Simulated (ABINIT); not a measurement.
# Neighbours in Pt, shell by shell

Pt in the cubic space group Fm3̄m, a = 3.974 Å. Cell and atoms were relaxed with PBE in ABINIT.

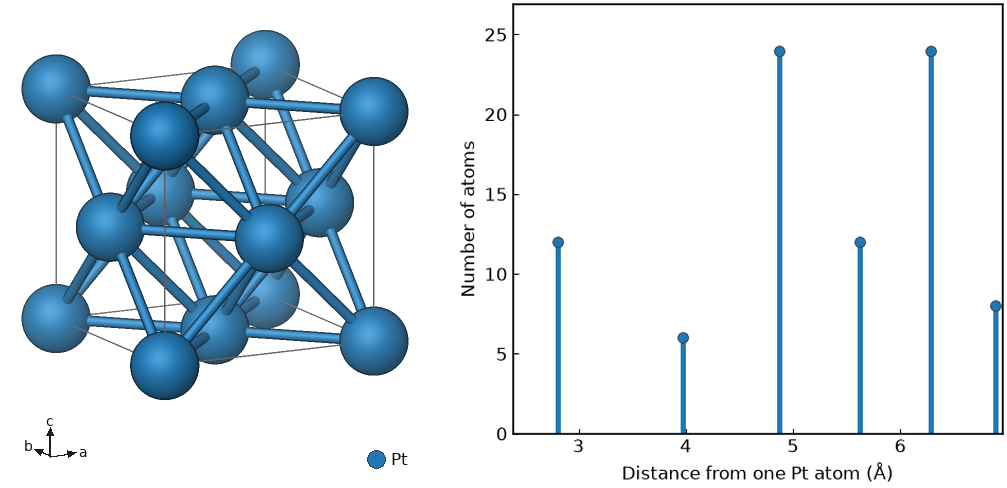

Counting outward from one Pt, the atoms come in shells: 12 Pt at 2.81 Å, 6 Pt at 3.97 Å, 24 Pt at 4.87 Å and 12 Pt at 5.62 Å. Twelve nearest neighbours, six at √2 and 24 at √3 times their distance mark a face-centred cubic lattice. These are the distances at which a pair distribution function of the crystal peaks.

```
distance (Å)  element  atoms
       2.810       Pt     12
       3.974       Pt      6
       4.867       Pt     24
       5.620       Pt     12
       6.283       Pt     24
       6.883       Pt      8
```

Cost of the run (ABINIT, relax cell and atoms, PBE, Pt, 1 atom, k-mesh 12×12×12, cutoff 544.2 eV): 18 s of wall time on 4 MPI ranks of Arm Neoverse V2, shared host.
